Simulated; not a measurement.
# V_O-V_Mg in MgO (Fm-3m): charge-transition levels and formation energies

Aim: at which Fermi levels does V_O-V_Mg in MgO (Fm-3m) change its charge? The model is a cell of 54 host atoms with 1 O and 1 Mg taken out.

Program: an electronic-structure code. Level of theory: place-levels on r2SCAN runs: charge-transition levels and formation energies with image-charge correction and potential alignment at the atomic sites; PAW set soft_1. Results are calculated unless marked as measured.

**What experiment says.**

“Electronic structure of alkaline earth and post-transition metal oxides” (2009, arxiv:0908.1581) quotes from earlier work for MgO, rocksalt (bulk crystal): band gap (literature experimental gap) 7.83 eV [Literature value based on experiment; other listed experimental values range from 7.7 to …].

## 1. The structure

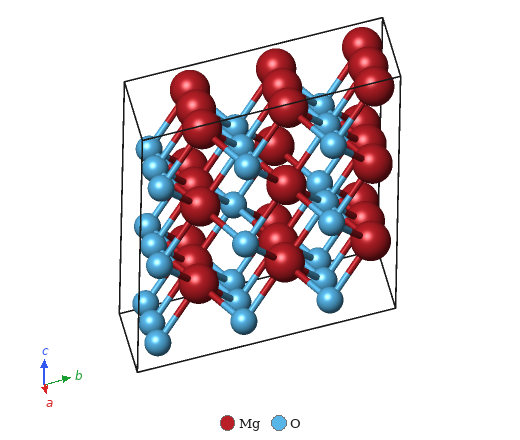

Start, viewed slightly off an axis; magnesium red, oxygen blue.

The cell holds 52 atoms: 26 Mg and 26 O. Its edges and angles: a = 8.925 Å, b = 8.925 Å, c = 8.925 Å, α = 60.0°, β = 60.0°, γ = 60.0°. It derives from MgO (space group Fm-3m). Nearest the centre at fractional (0.417, 0.583, 0.583): Mg28 at 2.35 Å, Mg32 at 2.35 Å, O12 at 2.35 Å, Mg45 at 2.35 Å, Mg49 at 2.35 Å, O29 at 2.35 Å, O16 at 2.35 Å, O33 at 2.35 Å.

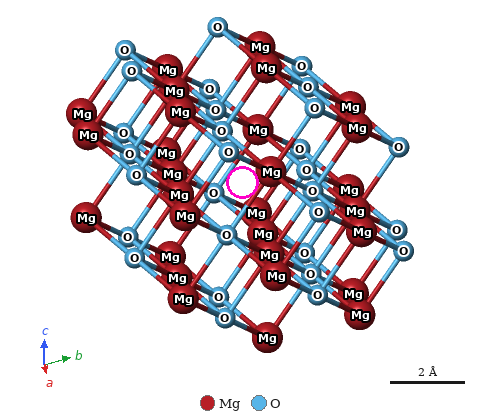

The atoms within 5 Å of the centre. A ring marks the centre wherever it is empty.

Known beforehand: the electronic dielectric constant, 3.24, and the static one, 10.37, from a response run on this crystal (DFPT, PBEsol) at that run's own cell.

The cell's shortest repeat is 8.9 Å.

## 2. The runs of each charge state

Levels follow from differences of total energies between charge states, each relaxed by itself.

Each atom starts 0.05 Å or so off its site in a random direction: a symmetric start keeps its symmetry, and would miss off-centre moves and Jahn–Teller distortions. Forces are taken at one point at (¼, ¼, ¼). The cell holds 1 electron more than the neutral one, with a uniform background that keeps it neutral on the whole. The electron count is odd, so at least one spin is unpaired; this run locks the moment at 1 μB.

The sampling was tested on the host first: at the k-points planned (1x1x1 shifted 0.25 0.25 0.25) its energy lies 0.020 eV an atom from the dense-mesh value, under the bound of 0.02 eV set for this test; that bounds the host's error, not the defect's.

One state's input; the others differ in charge, spin, start and seed, and in occupations where the table says so.

File qm1_M1.relax/input.yaml:

```yaml
crystal:
  lattice:
    - [0.0, 6.31124291, 6.31124291]
    - [6.31124291, 0.0, 6.31124291]
    - [6.31124291, 6.31124291, 0.0]
  atoms:
    - { symbol: Mg, position: [0.0, 0.0, 0.0] }
    - { symbol: O, position: [0.16666667, 0.16666667, 0.16666667] }
[... 7 atom lines left out ...]
    - { symbol: O, position: [0.16666667, 0.5, 0.5] }
[... 1 atom line left out ...]
    - { symbol: O, position: [0.16666667, 0.5, 0.83333333] }
[... 3 atom lines left out ...]
    - { symbol: O, position: [0.16666667, 0.83333333, 0.5] }
    - { symbol: Mg, position: [0.0, 0.66666667, 0.66666667] }
    - { symbol: O, position: [0.16666667, 0.83333333, 0.83333333] }
[... 2 atom lines left out ...]
    - { symbol: Mg, position: [0.33333333, 0.0, 0.33333333] }
    - { symbol: O, position: [0.5, 0.16666667, 0.5] }
[... 1 atom line left out ...]
    - { symbol: O, position: [0.5, 0.16666667, 0.83333333] }
    - { symbol: Mg, position: [0.33333333, 0.33333333, 0.0] }
    - { symbol: O, position: [0.5, 0.5, 0.16666667] }
[... 1 atom line left out ...]
    - { symbol: Mg, position: [0.33333333, 0.33333333, 0.66666667] }
    - { symbol: O, position: [0.5, 0.5, 0.83333333] }
[... 1 atom line left out ...]
    - { symbol: O, position: [0.5, 0.83333333, 0.16666667] }
    - { symbol: Mg, position: [0.33333333, 0.66666667, 0.33333333] }
    - { symbol: O, position: [0.5, 0.83333333, 0.5] }
[... 9 atom lines left out ...]
    - { symbol: Mg, position: [0.66666667, 0.33333333, 0.33333333] }
    - { symbol: O, position: [0.83333333, 0.5, 0.5] }
    - { symbol: Mg, position: [0.66666667, 0.33333333, 0.66666667] }
[... 3 atom lines left out ...]
    - { symbol: Mg, position: [0.66666667, 0.66666667, 0.33333333] }
[... 1 atom line left out ...]
    - { symbol: Mg, position: [0.66666667, 0.66666667, 0.66666667] }
    - { symbol: O, position: [0.83333333, 0.83333333, 0.83333333] }
  host:
    repeats: [3, 3, 3]
    atoms:
      - { symbol: Mg, position: [0.0, 0.0, 0.0] }
      - { symbol: O, position: [0.5, 0.5, 0.5] }
total_charge: -1
basis:
  ecutwfc: 500
  xc_grid: 2
hamiltonian:
  xc: r2scan
  pseudopotentials: { kind: paw, paw: { folder: soft_1 } }
kpoints:
  mp_grid: { grid: [1, 1, 1], shift: [0.25, 0.25, 0.25] }
magnetization:
  spin_polarized: true
  initial_magnetization: 1
  spin_locking: { lock_magnetization: hard }
scf:
  occupations: { method: fixed }
  max_iter: 80
output:
  forces: true
  charged_corrections:
    epsilon: 3.24
    static_epsilon: 10.37
    defect_position: [0.416667, 0.583333, 0.583333]
relax:
  f_tol: 0.02
  max_steps: 80
  random_displacement: { amplitude: 0.05, seed: 9586 }
checkpoint:
  write: "../qm1_M1.relax.run"
  compress: false
  write_wavefunctions: true
  write_every: 100000
```

Launch:

```
$ dft run input.yaml --threads 4 --pin off --max-ram 7536MiB --backend cpu --events-out ev --progress --plain --runs-dir out
```

The relaxed structure is kept and the sampling changed to a 2×2×2 shifted mesh.

The run of this state that the levels use, under r2SCAN:

File qm1_M1.point/input.yaml:

```yaml
crystal:
  checkpoint: "../qm1_M1.relax.run"
  host: checkpoint
total_charge: -1
basis:
  ecutwfc: 500
  xc_grid: 2
hamiltonian:
  xc: r2scan
  pseudopotentials: { kind: paw, paw: { folder: soft_1 } }
kpoints:
  mp_grid: { grid: [2, 2, 2], shift: [0.5, 0.5, 0.5] }
magnetization:
  spin_polarized: true
  initial_magnetization: 1
  spin_locking: { lock_magnetization: hard }
scf:
  occupations: { method: fermi_dirac, width: 0.01 }
  max_iter: 80
output:
  forces: true
  eigenvalues: true
  charged_corrections:
    epsilon: 3.24
    static_epsilon: 10.37
    defect_position: [0.416667, 0.583333, 0.583333]
  eigenstates: { localisation: true }
  populations: true
  efg: {}
checkpoint:
  read: "../qm1_M1.relax.run"
  write: "../qm1_M1.point.run"
  compress: false
  write_wavefunctions: false
  write_every: 100000
```

Relaxations under r2SCAN at one point at (¼, ¼, ¼); times on 4 threads of Arm Neoverse V1, shared host:

| charge | moment (μB) | occupations | outcome | steps | largest displacement against the far atoms (Å) | time |
| --- | --- | --- | --- | --- | --- | --- |
| −1 | 1 | fixed | converged | 5 | 0.13 | 2.5 min |
| 0 | 0 | fixed | converged | 5 | 0.19 | 67 s |
| 0 | 2 | fixed | converged | 8 | 0.13 | 6.1 min |
| +1 | 1 | fixed | converged | 8 | 0.19 | 7.1 min |

Single points under r2SCAN at a 2×2×2 shifted mesh; times on 4 threads of Arm Neoverse V1, shared host:

| charge | moment (μB) | occupations | outcome | time |
| --- | --- | --- | --- | --- |
| −1 | 1 | fermi-dirac | converged | 2.5 min |
| 0 | 0 | fermi-dirac | converged | 60 s |
| 0 | 2 | fermi-dirac | converged | 3.5 min |
| +1 | 1 | fermi-dirac | converged | 5 min |

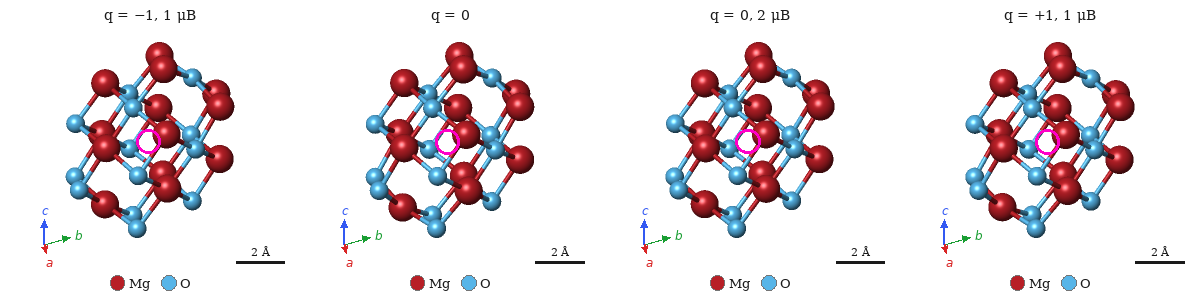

The structures near the centre after relaxation with r2SCAN, by charge. A ring marks the centre wherever it is empty.

Distances (Å) from the ideal centre to the nearest atoms after relaxation with r2SCAN:

| charge | moment (μB) | 1. | 2. | 3. | 4. | 5. | 6. |
| --- | --- | --- | --- | --- | --- | --- | --- |
| −1 | 1 | Mg 2.40 | Mg 2.41 | Mg 2.41 | Mg 2.41 | O 2.45 | O 2.46 |
| 0 | 0 | O 2.45 | O 2.45 | O 2.46 | O 2.46 | Mg 2.50 | Mg 2.50 |
| 0 | 2 | Mg 2.40 | Mg 2.40 | Mg 2.41 | Mg 2.41 | O 2.44 | O 2.45 |
| +1 | 1 | O 2.45 | O 2.45 | O 2.46 | O 2.46 | Mg 2.49 | Mg 2.50 |

## 3. place-levels, r2SCAN

A charged cell interacts with its images and the background, and its potential has another zero than the host's. place-levels removes the first by a point-charge model, screened by the static dielectric constant since the ions have relaxed around the charge, and the second by comparing potentials at atoms far from the defect.

The host is a run of the defect-free crystal in the same cutoffs, grids and k-points, so that basis and sampling errors cancel in part in the differences. The host is run in a cell of 2 atoms on a matching mesh. Its band edges are searched through the zone by a band path, so the gap is smaller than, or equal to, that on the mesh. Chemical potentials are energies per atom of O (O2 molecule) and Mg (hcp), run with the same functional and cutoff.

File levels.point.yaml:

```yaml
host:
  run: host.point.run
states: [qm1_M1.point.run, q0.point.run, q0_M2.point.run, qp1_M1.point.run]
geometry_from:
  qm1_M1.point.run: qm1_M1.relax.run
  q0.point.run: q0.relax.run
  q0_M2.point.run: q0_M2.relax.run
  qp1_M1.point.run: qp1_M1.relax.run
chemical_potentials:
  O:
    energy: -565.989614
    dataset: <sha256 of the dataset>
  Mg:
    energy: -1926.407918
    dataset: "<sha256 of the dataset>"
epsilon: 3.24
static_epsilon: 10.37
vertical:
  - { from: qm1_M1.point.run, to: qm1_M1.point_neutral.run }
  - { from: qp1_M1.point.run, to: qp1_M1.point_neutral.run }
```

Launch:

```
$ dft place-levels levels.point.yaml -- --threads 4 --pin off --max-ram 7536MiB
```

Numbers of over 12 decimals in the logs are rounded to 6 here.

The log of the run:

```text
[... repeated set-up lines and file paths are left out, and long positions are rounded to six places ...]
(+1/0) 0.000 eV above the valence edge (-0.029 eV without the band-filling correction), 5.678 eV under the conduction edge
(0/-1) 3.025 eV above the valence edge, 2.652 eV under the conduction edge
formation energy of charge +1: +10.131 eV with the Fermi level at the valence edge
formation energy of charge 0: +10.131 eV with the Fermi level at the valence edge
formation energy of charge -1: +13.157 eV with the Fermi level at the valence edge
vertical -1 to 0: no energy, since no alignment is typed
  the change from vertical[0].from (qm1_M1.point.run) to vertical[0].to (qm1_M1.point_neutral.run): by its potential at epsilon 3.24 it stands at 0.522 0.478 0.479, with an rms radius of about 1.0 Å (0.6 0.6 0.6 Å across the planes of the cell's vectors); [...]
vertical +1 to 0: no energy, since no alignment is typed
  the change from vertical[1].from (qp1_M1.point.run) to vertical[1].to (qp1_M1.point_neutral.run): by its potential at epsilon 3.24 it stands at 0.211 0.820 0.815, with an rms radius of about 2.6 Å (1.7 1.3 1.4 Å across the planes of the cell's vectors); [...]
  edges by r2scan, gap 5.678 eV; the host is sampled to repeats of 17.85 Å
  the defect's cells are sampled to repeats of 17.85 Å, like sampling
  charge +1: -64959.8356 eV with its correction of -0.323 eV, at epsilon 10.37, aligned at sites: -0.5751 eV, mean over 10 atomic sites at or beyond 4.46 Å from the defect at [0.4167, 0.5833, 0.5833], with +0.000000 for the charge's moments and without [...]
  states[3] (qp1_M1.point.run): levels filled in part (TS 0.004 eV): its energy is of no whole electron's
  charge 0: +0.000 eV for its dipole among its images, +5.402 omitted
  charge -1: -64941.4706 eV with its correction of +0.749 eV, at epsilon 10.37, aligned at sites: -0.4971 eV, mean over 10 atomic sites at or beyond 4.46 Å from the defect at [0.4167, 0.5833, 0.5833], with +0.000000 for the charge's moments and without [...]
  charge 0: states[2] (q0_M2.point.run) stands 2.660 eV higher, with a moment of 2.00 μB against 0.00
  states[2] (q0_M2.point.run): levels filled in part (TS 0.004 eV): its energy is of no whole electron's
  of states[3] (qp1_M1.point.run): it parts from the run at its places by a charge that spreads by about 1.7 Å along one vector (1.3 Å or more is wide), by its potential at epsilon 3.24, taken for that of held ions (one typed too small widens it), where the [...]
  of states[1] (q0.point.run): its alignment with the host at atomic sites is doubtful: the cell is too small to show whether the defect's potential has decayed: take a larger one; [...]
  of states[0] (qm1_M1.point.run): its alignment with the host at atomic sites is doubtful: the cell is too small to show whether the defect's potential has decayed: take a larger one; [...]
  of states[2] (q0_M2.point.run): its alignment with the host at atomic sites is doubtful: the cell is too small to show whether the defect's potential has decayed: take a larger one; [...]
  of vertical[0].from (qm1_M1.point.run): stability_check_not_made
  vertical[1].from (qp1_M1.point.run): levels filled in part (TS 0.004 eV): its energy is of no whole electron's
  of vertical[1].from (qp1_M1.point.run): stability_check_not_made; [...]
```

Elapsed: 0.41 s, on 4 threads of Arm Neoverse V1, shared host.

Levels between the charges placed, in eV above the valence top:

|  | gap (eV) | (+1/0) | (0/−1) |
| --- | --- | --- | --- |
| r2SCAN | 5.68 | 0.00 | 3.03 |

Corrections by state:

| charge | moment (μB) | image terms and alignment (eV) | band filling (eV) | ε used | over the lowest of its charge, as the program ranks them, band filling apart (eV) |
| --- | --- | --- | --- | --- | --- |
| +1 | 1.0 | -0.323 | -0.029 | 10.37 | 0.000 |
| 0 | 0.0 | 0.000 | - | - | 0.000 |
| −1 | 1.0 | 0.749 | - | 10.37 | 0.000 |
| 0 | 2.0 | 0.000 | - | - | 2.660 |

The charged structures listed were also run neutral, and place-levels reads from each pair, by the potential or the spins, how wide the charge is by which they differ; that can be the carrier of either run.

| charge | rms radius (Å) | spread where it is widest against the cell (Å) | wide from (Å) | reading |
| --- | --- | --- | --- | --- |
| +1 | 2.6 | 1.68 | 1.26 | wide |
| −1 | 1.0 | 0.58 | 1.26 | narrow |

The neutral runs of these pairs need not share the spin of the lowest neutral state, and very wide values only mean spread over the cell.

From the program's caveats on the states, each cut to its opening words:

- charge +1 (1 μB): it parts from the run at its places by a charge that spreads by about 1.7 Å along one vector (1.3 Å or more is wide), by its potential at epsilon 3.24, taken [...]
- charge +1 (1 μB): a band-filling correction moves a carrier to the host's band edge, which changes its energy by -0.029 eV
- charge +1 (1 μB), 0, −1 (1 μB), 0 (2 μB): its alignment with the host at atomic sites is doubtful: the cell is too small to show whether the defect's potential has decayed: take a larger one
- charge +1 (1 μB): the far atoms show a dipole or second moment of the defect's charge, for which the correction takes or leaves out 2.564 eV: further moments aren't read, and [...]
- charge +1 (1 μB), −1 (1 μB), 0 (2 μB): flagged: stability check not made
- charge 0: the far atoms show a dipole or second moment of the defect's charge, for which the correction takes or leaves out 5.402 eV: further moments aren't read, and [...]
- charge −1 (1 μB): the far atoms show a dipole or second moment of the defect's charge, for which the correction takes or leaves out 2.86 eV: further moments aren't read, and the [...]
- charge 0 (2 μB): the far atoms show a dipole or second moment of the defect's charge, for which the correction takes or leaves out 1.203 eV: further moments aren't read, and [...]
- charge 0 (2 μB): its moments are held at its close (magnetization.spin_locking), by a field of 1.217 eV a Bohr magneton, and its energy and levels are of the state that this [...]

The host's formation energy from the elements is -2.963 eV per atom; it sets how far the chemical potentials can move.

Limit set by the element alone; other compounds of these elements are not counted. Chemical potentials from the elements' reference states: Mg 0.00 eV, O -5.93 eV. Formation energies (Mg-rich), with the Fermi level at the valence top and at the conduction bottom (gap 5.68 eV):

| charge | at valence top (eV) | at conduction bottom (eV) | correction included (eV) |
| --- | --- | --- | --- |
| +1 | 4.21 | 9.88 | -0.35 |
| 0 | 4.21 | 4.21 | 0.00 |
| −1 | 7.23 | 1.55 | 0.75 |

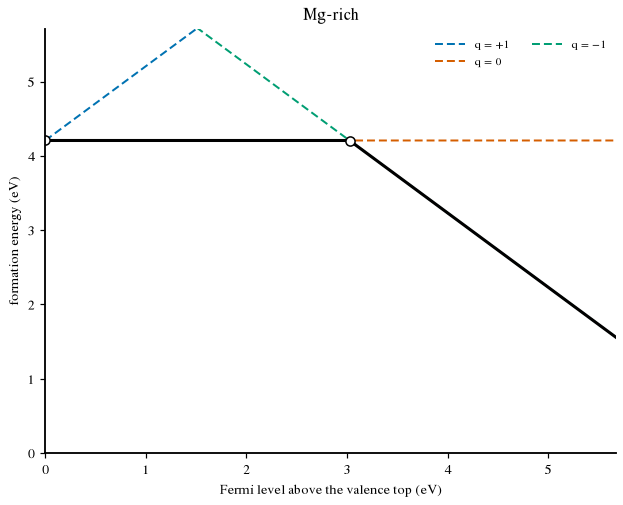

Formation energy against Fermi level; the thick line follows the lowest charge state and circles mark the transition levels.

Limit set by the element alone; other compounds of these elements are not counted. Chemical potentials from the elements' reference states: O 0.00 eV, Mg -5.93 eV. Formation energies (O-rich), with the Fermi level at the valence top and at the conduction bottom (gap 5.68 eV):

| charge | at valence top (eV) | at conduction bottom (eV) | correction included (eV) |
| --- | --- | --- | --- |
| +1 | 4.21 | 9.88 | -0.35 |
| 0 | 4.21 | 4.21 | 0.00 |
| −1 | 7.23 | 1.55 | 0.75 |

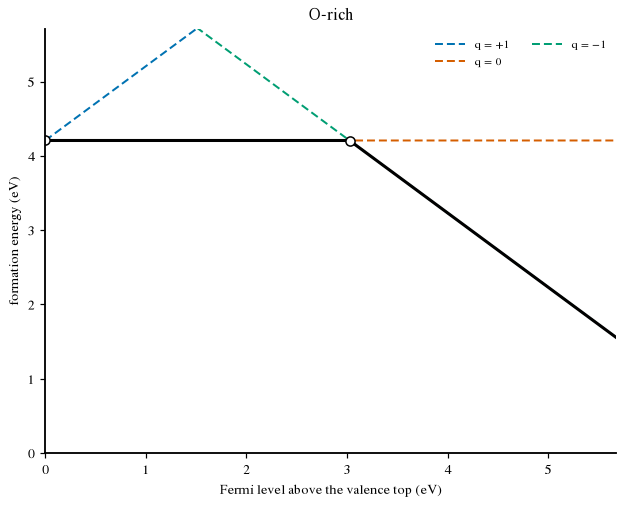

Formation energy against Fermi level; the thick line follows the lowest charge state and circles mark the transition levels.

The charge transition levels (eV, zero at the valence-band top of the host):

|  | conduction bottom | valence top |
| --- | --- | --- |
| V_O-V_Mg | 5.68 | 0.00 |

|  | level | energy (eV) |
| --- | --- | --- |
| V_O-V_Mg | (+1/0) | 0.00 |
| V_O-V_Mg | (0/−1) | 3.03 |

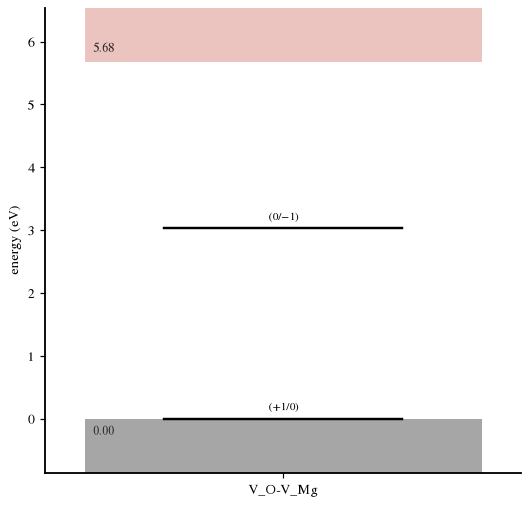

Charge transition levels. Shaded: valence and conduction bands.

## 4. Effect of the sampling

The relaxations' own energies give the levels at their sampling, for comparison.

File levels.relax_mesh.yaml:

```yaml
host:
  run: host.relax.run
states: [qm1_M1.relax.run, q0.relax.run, q0_M2.relax.run, qp1_M1.relax.run]
chemical_potentials:
  O:
    energy: -565.989614
    dataset: <sha256 of the dataset>
  Mg:
    energy: -1926.407918
    dataset: "<sha256 of the dataset>"
```

Launch:

```
$ dft place-levels levels.relax_mesh.yaml -- --threads 4 --pin off --max-ram 7536MiB
```

The log of the run:

```text
(+1/0) 0.004 eV above the valence edge, 5.655 eV under the conduction edge
(0/-1) 2.838 eV above the valence edge, 2.821 eV under the conduction edge
formation energy of charge +1: +10.032 eV with the Fermi level at the valence edge
formation energy of charge 0: +10.036 eV with the Fermi level at the valence edge
formation energy of charge -1: +12.874 eV with the Fermi level at the valence edge
  edges by r2scan, gap 5.659 eV; the host is sampled to repeats of 8.93 Å
[... the lines on each state left out ...]
```

Elapsed: 0.15 s, on 4 threads.

Levels between neighbouring charges, in eV above the valence top:

|  | gap (eV) | (+1/0) | (0/−1) |
| --- | --- | --- | --- |
| one point at (¼, ¼, ¼) | 5.66 | 0.00 | 2.84 |
| a 2×2×2 shifted mesh | 5.68 | 0.00 | 3.03 |

Going from one point at (¼, ¼, ¼) to a 2×2×2 shifted mesh moves the levels that carry no band-filling term by up to 0.19 eV and formation energies against the elements by up to 0.28 eV; band-filling terms, which differ between samplings, are in these energies.

## 5. What came out

| Quantity | Value |
| --- | --- |
| gap of the host | 5.68 eV (r2SCAN) |
| level (plus 1/0) | 0.00 eV above the valence top (-0.03 eV above the valence top without the band-filling term) |
| level (0/minus 1) | 3.03 eV above the valence top |
| lowest of the charges placed, just above the valence top (0.02 eV) | 0 |
| lowest of the charges placed, just below the conduction bottom (0.02 eV) | −1 |
| lowest formation energy at mid-gap of the charges run, Mg-rich | 4.21 eV |
| lowest formation energy at mid-gap of the charges run, O-rich | 4.21 eV |

What this shows: Of the charges placed (−1, 0 and +1), the lowest changes at 3.03 eV (0/−1) above the valence top, in a gap of 5.68 eV. Charges below −1 were not placed, so these runs say nothing of levels that involve them. States placed: +1 at 1 μB; 0 at 0 μB and 2 μB; −1 at 1 μB. Other spin states or structures, where not listed, weren't placed. The program finds carriers beyond a band edge of the host and adds a band-filling term at charge +1 (-0.03 eV); steps to such a charge show no bound level, and a defect level inside a band would be read the same way. Going from one point at (¼, ¼, ¼) to a 2×2×2 shifted mesh moves the levels that carry no band-filling term by up to 0.19 eV and formation energies against the elements by up to 0.28 eV; band-filling terms, which differ between samplings, are in these energies. The program doubts the alignment of potentials for at least one state, a sign that the cell is small. What this leaves open: the images are only 8.9 Å apart; r2SCAN makes the gap too small and tends to spread out bound carriers; where a gas molecule sets a chemical potential or the host's formation energy, its binding is uncorrected; force components of up to 0.20 eV/Å remain in a run at the final settings.

Calculation against experiment:

```
                             quantity  measured           r2SCAN
band gap (least gap of the host) (eV)      7.83  5.68 (-2.15 eV)
```

Measured values from arxiv:0908.1581 (2009).

**Verdict.** The band gap is off by -2.15 eV: a clear miss. Local and semilocal functionals usually give gaps below the measured ones. Zero-point and thermal motion shift the measured gap.

[Logs are printed without paths, hosts, clocks, repeated set-up lines and the standing remarks that a program may print on its own settings, such as how far it seeks lower states.]

[Hosts, paths, dates, database ids (printed as entryN), source tags and the programs' standing remarks are cut or masked in the printed files.]

[Where a table of states has a column of steps, it counts the stored structures, which are thinned; the runs took as many ionic steps or more.]

[A defect's name tells the site on which it was built; relaxed atoms can leave that site.]

[For some hosts the program warned that the k-mesh of the response run may be too coarse for force constants and the static dielectric constant; such warnings are not shown here.]
